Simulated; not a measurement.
# Si2NH6 (charge +1): single-point calculation

The run: single-point calculation of Si2NH6, charge +1. Method and program: RKS PBE-D4/def2-TZVPP.

The geometry comes from this level: PBE0-D4/def2-TZVP.

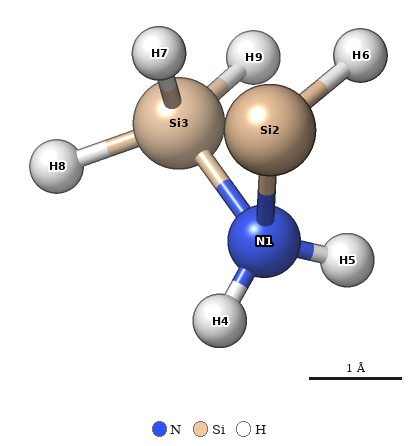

*The structure (ball-and-stick view, seen at a tilt; atoms are numbered from 1 in the order of the input).*

Bond lengths as drawn: H–N 1.02 Å, H–Si 1.47 to 1.58 Å and N–Si 1.80 to 1.99 Å.

### Input
```yaml
crystal:
  periodic: [false, false, false]
  atoms:
    - {symbol: N, position_ang: [-0.669862, 0.056605, -0.408714]}
    - {symbol: Si, position_ang: [1.237043, 0.619794, -0.440334]}
    - {symbol: Si, position_ang: [-0.204398, -1.032175, 0.941108]}
    - {symbol: H, position_ang: [-0.985368, -0.390359, -1.265973]}
    - {symbol: H, position_ang: [-1.317290, 0.804630, -0.172511]}
    - {symbol: H, position_ang: [0.933729, 1.362821, 0.849906]}
    - {symbol: H, position_ang: [1.330944, -0.816074, 0.648647]}
    - {symbol: H, position_ang: [-0.440362, -2.439246, 0.586295]}
    - {symbol: H, position_ang: [-0.652005, -0.511718, 2.237728]}
basis:
  gaussian: {orbitals: def2-TZVPP}
total_charge: 1
hamiltonian: {xc: pbe, dispersion: d4}
```

Run on 2 threads of Arm Neoverse V2, 23 GiB of memory available, shared host.

Launch command:
```bash
dft run in.yaml --threads 2 --pin off --events-out ev --progress --plain --max-ram 4352MiB
```

### What the program printed
```
Functional definition: PBE
  name "PBE"
  cite "Perdew, Burke & Ernzerhof, Phys. Rev. Lett. 77, 3865 (1996) doi:10.1103/PhysRevLett.77.3865"
  parent pbe
  parameter kappa = 0.804
  parameter beta = 0.06672455060314922
  exchange = pbe_x(kappa = kappa, mu = beta*pi^2/3)
  correlation = pbe_c(beta = beta)
1085 factors; their error is unknown
mean field evaluation 1: about -17309.1557 eV, gradient 9.5e1 eV
mean field evaluation 2: about -17243.2002 eV, gradient 1.6e2 eV
mean field evaluation 4: about -17325.9660 eV, gradient 1.3e1 eV
mean field evaluation 8: about -17326.5349 eV, gradient 6.7e-2 eV
mean field evaluation 16: about -17326.5015 eV, gradient 6.8e-5 eV
mean field -17326.50150568 eV, -636.7371860092 hartree, gradient 6.8e-5 eV, S^2 0.000000; 0 other end points of the search recorded, 0 dependent functions left out
reference -17326.50154742 eV, -636.7371875433 hartree; 20, 20 occupied and 179, 179 virtual orbitals, 1085 factors
Total energy: -17326.67053873 eV, -636.7433978590 hartree
```

### Key numbers

- outcome: converged
- total energy: −17326.6705 eV
- mean-field energy: −17326.5015 eV
- dispersion energy: −0.1690 eV
- SCF solution under orbital rotations: stable
- wall time: 1.9 s (CPU time 3.6 s)
- peak memory: 0.22 GiB
